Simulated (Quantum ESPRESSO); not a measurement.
# How the atoms sit in MoP

MoP in the hexagonal space group P6̄m2, with a = 3.191 Å and c = 3.156 Å. Cell and atoms were relaxed with LDA in Quantum ESPRESSO.

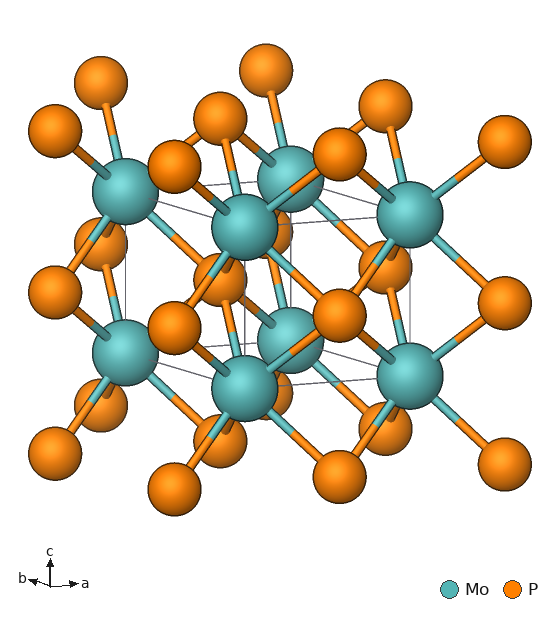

Thin lines mark the conventional cell. Atoms beyond the cell are drawn where they complete the neighbours of those inside.

**How many P atoms surround each Mo, and how are they arranged?** Six P, at the corners of a trigonal prism, 2.43 Å away.

**And seen from P: to which atoms is it bound?** To six Mo.

**Which formula do these two numbers give?** Each Mo has 6 bonds to P and each P has 6 to Mo, so there is 6/6 = 1 P for each Mo: MoP.

Run time: 40 s on 8 MPI ranks of Arm Neoverse V1, shared host (Quantum ESPRESSO's pw.x, cell relaxation, LDA, MoP, 2 atoms, k-mesh 12×12×10, cutoff 1088.5 eV).

[This study's Quantum ESPRESSO runs used version 7.5.]
